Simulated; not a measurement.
# Al₂HgTe₄ seen along its three axes

Al₂HgTe₄, tetragonal, space group I4̄ (No. 82); a = 6.049 Å and c = 11.704 Å. Cell and atoms were relaxed with LDA.

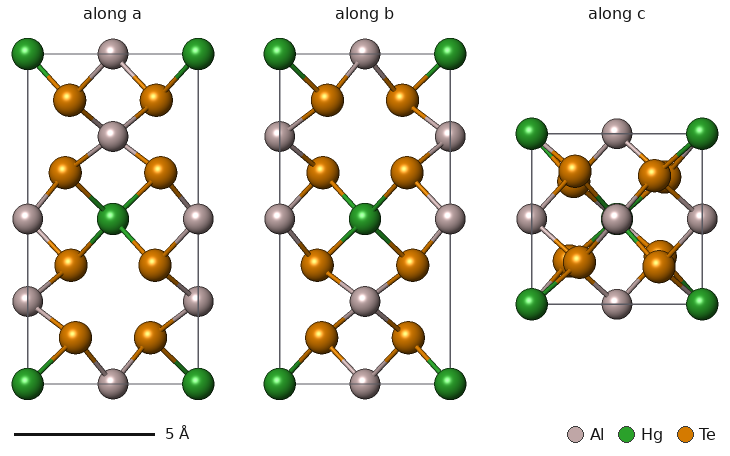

Down c the outline of the cell is a square, 6.05 Å on a side. The other two views show the cell's height c = 11.70 Å.

Atoms that lie behind one another merge in such a view: the 27 balls drawn show at 20 places down a, 20 places down b and 17 places down c.

Whether Al₂HgTe₄ takes this structure at room conditions isn't tested here.

Measured cost: 3.1 min on 1 thread of Arm Neoverse V2, shared host (cell relaxation, LDA, Al2HgTe4, 7 atoms, k-mesh 6×6×6, cutoff 420 eV).
